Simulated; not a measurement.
**Single-point calculation, with input and output: TaN**

System: TaN (P-6m2, 2 atoms in the cell).
Method: DFT PBEsol, scalar-relativistic, plane waves, PAW, no spin polarisation.

The structure derives from an entry of the Crystallography Open Database. Figures and captions count atoms from 1; the log counts them from 0 in places.

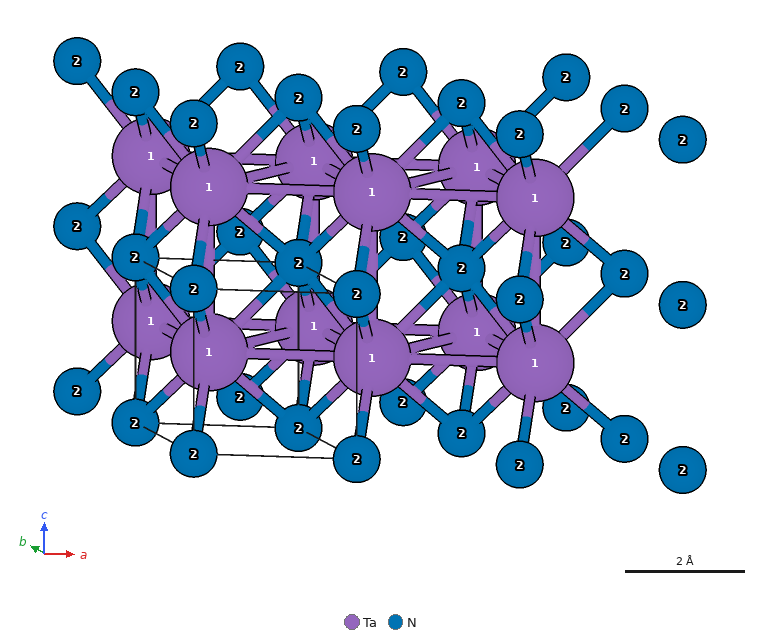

Fig. 1: The structure as given in the input (ball-and-stick view of the cell of the calculation, repeated 3 × 2 × 2, seen slightly off an axis; atoms are numbered from 1 in the order of the input).

Results in brief:

- outcome: converged
- space group (tolerance 0.01 Å): P-6m2 (187)
- electrons treated: 18
- free energy: −10187.2711 eV
- Fermi energy: 23.033 eV
- gap on the k-point mesh: none (metallic)
- pressure: 52.36 GPa
- largest force (length of the vector): under 0.001 eV/Å
- hardware: 1 thread of AMD EPYC (Zen 5), 32 GiB of memory available, shared host
- wall time: 3.9 s
- peak memory: 0.46 GiB

Notes:

Spin–orbit coupling is left out, which matters for Ta. The cell is under a pressure of 52 GPa at this level, so it is not at its equilibrium volume.

Input:
```yaml
crystal:
  lattice:
    - [2.7778, 0.0, 0.0]
    - [-1.3889, 2.4056453666, 0.0]
    - [0.0, 0.0, 2.8349]
  atoms:
    - { symbol: Ta, position: [0.3333333333, 0.6666666667, 0.5] }
    - { symbol: "N", position: [0.0, 0.0, 0.0] }
basis:
  ecutwfc: 520.0
kpoints:
  mp_grid: { grid: [18, 18, 16] }
hamiltonian:
  xc: pbesol
scf:
  occupations: { method: gaussian, width: 0.15 }
output:
  forces: true
  stress: true
  eigenvalues: true
  write_density: true
  write_potential: true
  elf: true
  volumetric_format: npy
```

Launch command:
```bash
dft run input.yaml --threads 1 --pin off --max-ram 2048MiB --backend cpu --events-out ev --progress --plain --runs-dir out
```

Log:
```
Engine: dft, x86_64-unknown-linux-gnu
Pseudopotentials: kind: paw
Pseudopotential: Ta, paw, valence charge 13, recommended cutoff 420 eV (normal), Ta.paw
Pseudopotential: N, paw, valence charge 5, recommended cutoff 420 eV (normal), N.paw
Functional definition: PBEsol
  exchange = pbesol_x
  correlation = pbesol_c
Crystal: 2 atoms, lattice volume = 18.944 Å³
Basis set: ecut = 520 eV, 527 PW (Γ), exchange–correlation on 48×48×48 points (8 copies of the dense FFT grid, shifted against one another)
Bands: 13, of which v1, the nominal top of the filled ones, is band 9 counted from 1 (8 counted from 0)
Symmetry: 12 space group operations
Space group: P-6m2 (ITA 187), of the structure as read, at distance tolerance 2.7e-5 Å
k-points: 333 of 5184 (time reversal used)
Non-local potential: Ta, projectors of the file, l = 0: 3, l = 1: 2, l = 2: 2, l = 3: 1
Non-local potential: N, projectors of the file, l = 0: 2, l = 1: 2, l = 2: 1
PAW form: soft (Blöchl's): semilocal exchange-correlation on the pseudo side does not see the compensation charge
PAW frozen core: Ta, regenerated for the run's functional, and the local potential with it (the file was generated under x = pbe(κ = 0.804, μ = 0.2195149727645171), c = pbe(β = 0.06672455060314922))
PAW frozen core: N, regenerated for the run's functional, and the local potential with it (the file was generated under x = pbe(κ = 0.804, μ = 0.2195149727645171), c = pbe(β = 0.06672455060314922))
PAW one-centre angular grid: Ta, 590 points (default); XC on 64 Gauss nodes
PAW one-centre angular grid: N, 110 points (default); XC on 64 Gauss nodes
Initial density: superposition of atomic densities (neutral atoms: chi_scale 0, normalization atom), corrected by the library's trained network
Initial wavefunctions: pseudopotential atomic-orbital guess
Functional: x = pbesol(κ = 0.804, μ = 0.12345679012345678), c = pbesol(β = 0.046)
SCF iter   1: F=—  HF=-10187.290830 eV  |F-HF|=—  |Δ(HF+E_count)|=         —  Δρ=2.15e-2  dr2=8.28e-2  ethr=1.77e-3  ⟨swp⟩=5.4  Hψ=21988  notcnv=0
preconditioner: auto → none  [metal: Δε(μ)=0.044 eV  Ē_g=12.141 eV  σ=0.150 eV  W_gap=0.17  n_scr=8 (ndim 8)  ℏωp=27.0 eV  f_vac=0.000  D(μ)=0.07/eV (n_scr^D=0)  sad-step TF]
SCF iter   2: F=—  HF=-10187.280086 eV  |F-HF|=—  |Δ(HF+E_count)|=   1.07e-2  Δρ=1.32e-2  dr2=3.55e-2  ethr=4.60e-4  ⟨swp⟩=1.0  Hψ=6993  notcnv=0
SCF iter   3: F=—  HF=-10187.271139 eV  |F-HF|=—  |Δ(HF+E_count)|=   8.95e-3  Δρ=1.25e-3  dr2=1.56e-4  ethr=1.97e-4  ⟨swp⟩=2.1  Hψ=5614  notcnv=0
SCF iter   4: F=—  HF=-10187.271058 eV  |F-HF|=—  |Δ(HF+E_count)|=   8.19e-5  Δρ=2.28e-4  dr2=7.23e-6  ethr=8.66e-7  ⟨swp⟩=2.2  Hψ=7073  notcnv=0
SCF iter   5: F=—  HF=-10187.271054 eV  |F-HF|=—  |Δ(HF+E_count)|=   3.98e-6  Δρ=1.92e-5  dr2=2.29e-8  ethr=4.01e-8  ⟨swp⟩=2.9  Hψ=7123  notcnv=0
SCF iter   6: F=-10187.271054 eV  HF=-10187.271054 eV  |F-HF|=1.36e-10  |Δ(HF+E_count)|=   1.02e-8  Δρ=3.06e-6  dr2=4.09e-10  ethr=1.27e-10  ⟨swp⟩=6.8  Hψ=27415  notcnv=0
SCF 1 converged in 6 iterations: F = -10187.271054 eV  dr2 = 4.09e-10
  greatest PAW one-centre occupation: 1.000 electrons in one spin orbital (limit 2), on the Ta atom at site 0 (counted from 0), in its partial waves of l = 0
SCF converged after 6 iterations
Free energy (F): -10187.271054 eV
Harris-Foulkes:  -10187.271054 eV  (|F-HF|=1.36e-10)
Internal energy: -10187.270355 eV  (E = F + TS)
E sigma→0 (E₀):  -10187.270704 eV
Entropy (-TS):   -0.000699 eV (-0.349 meV/atom)
Fermi energy:    23.032943 eV
--- Per-component energies (eV) ---
  E_band       = -2.732364
  E_kinetic    = 509.693677
  E_local      = -515.149210  (includes V_loc(G=0)·N_el)
  E_nonlocal   = 64.928601
  E_hartree    = 180.343980
  E_xc         = -281.073893
  E_vxc        = -285.773347  (∫ρ·V_xc dr)
  E_paw        = -8397.160333  (= ΣΔE_a)
  E_vpaw       = -137.120092  (= ΣTr[D̂ρ^β])
  E_aug_tail   = 0.000069  (compensation charges beyond the density's cutoff)
  E_ewald      = -1749.094992
  E_core_change = 0.241745  (= ΣΔE_core)
  E_smearing   = -0.000699  (= −TS)
  E_closure    = 0.000000  (closes the sum)
  Σ components = -10187.271054   (vs F -10187.271054, Δ=0.00e0)
--- Forces (eV/Å), atoms counted from 1 ---
  atom   1  Ta    -0.00000000     0.00000000     0.00000000
  atom   2  N     -0.00000000     0.00000000     0.00000000
  max |Σ_I F_I| component: 2.22e-16 eV/Å
--- Stress (GPa, compression-positive) ---
       60.680314       0.000000       0.000000
        0.000000      60.680314       0.000000
        0.000000       0.000000      35.714374
  P = ⅓ Tr σ = 52.3583 GPa (523.583 kbar)
--- Band table (eV; the first three rows and the last of 333) ---
  k-point 0: bands = ["-44.9772", "-11.4205", "-10.8725", "-10.8725", "4.4485", "18.1249", "18.2862", "18.2862", "19.8273", "26.6697", "27.0519", "27.0519", "27.7951"]
  k-point 1: bands = ["-44.9746", "-11.4722", "-10.8687", "-10.8687", "4.5515", "17.8528", "18.3219", "18.3219", "20.0657", "26.4649", "26.4649", "26.7901", "28.2272"]
  k-point 2: bands = ["-44.9673", "-11.6170", "-10.8580", "-10.8580", "4.8485", "17.2114", "18.4249", "18.4249", "20.6381", "25.5933", "25.5933", "27.1266", "28.6259"]
  k-point 332: bands = ["-44.7337", "-12.0939", "-11.9854", "-11.8548", "6.7125", "13.7890", "16.2213", "19.0968", "22.7536", "28.9320", "29.0902", "30.7973", "31.8035"]
```

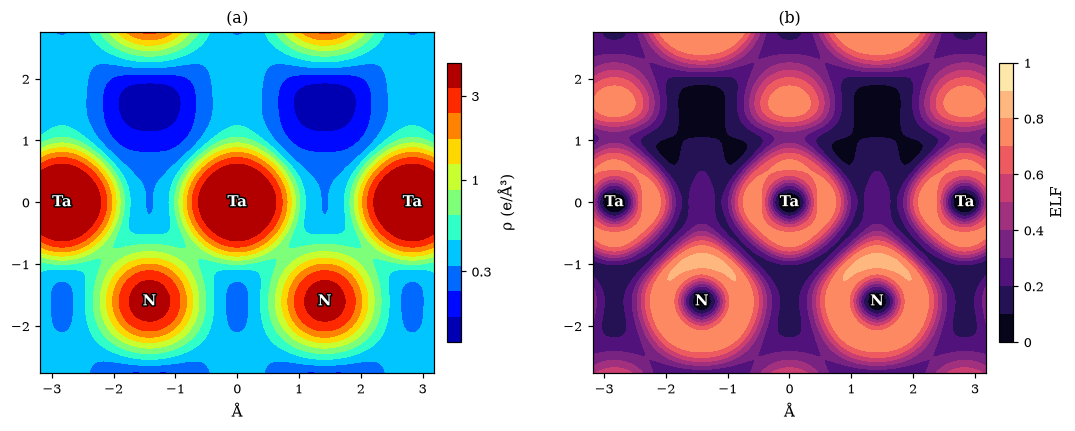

Fig. 2: (a) valence charge density (pseudo); (b) electron localisation function on the (110) plane of the conventional cell. Atoms in the plane: Ta and N. Ta–N (2.14 Å): ρ at the midpoint is about 0.66 e/Å³; the ELF peaks at about 0.80 in the valence shell of N, 0.6 Å from its nucleus, and drops to about 0.20 between the two atoms; a polar contact without a shared pair, in a metal. Ta–Ta (2.83 Å): ρ at the midpoint is about 0.32 e/Å³; the ELF is about 0.25 at the midpoint (no shared electron pair). Away from the nuclei the density in this plane falls to 0.12 e/Å³ at its lowest. The strong features right at Ta lie inside the PAW spheres (semicore, d or f shells) and say nothing about bonding. The fields are those of the smooth PAW valence density.

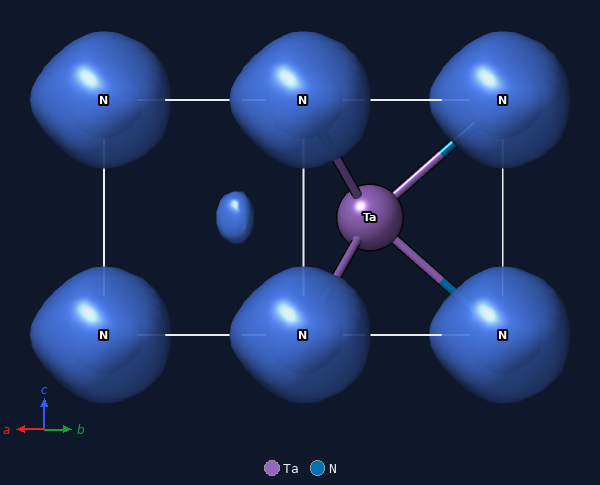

Fig. 3: Isosurface of the ELF at 0.7 (blue), seen along [110]. Only the valence region is drawn (cores and ρ < 0.01 e/Å³ removed). Sticks mark near contacts. The outline is the cell set on symmetry axes. Along the contacts the grid gives the following. Ta–N (2.14 Å): the ELF peaks at about 0.80 in the valence shell of N, 0.6 Å from its nucleus, and drops to about 0.20 between the two atoms (no shared pair; the contact is polar). Ta–Ta (2.78 Å): the ELF is about 0.30 at the midpoint (no shared electron pair).

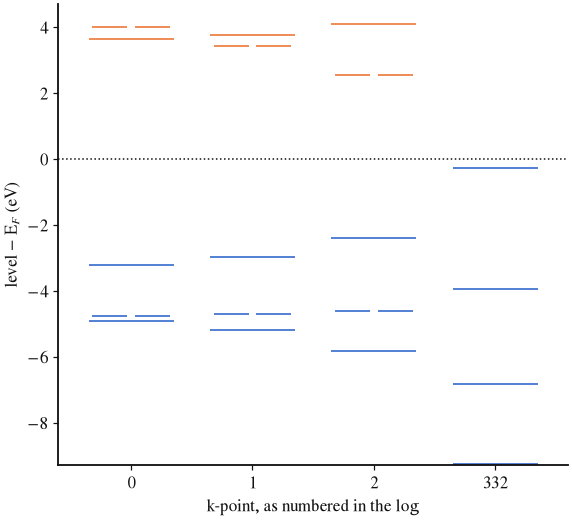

Fig. 4: Kohn–Sham levels near the Fermi level (dotted) at the few k-points that the log prints; levels within 0.02 eV of each other stand side by side. The system is metallic on the full mesh.
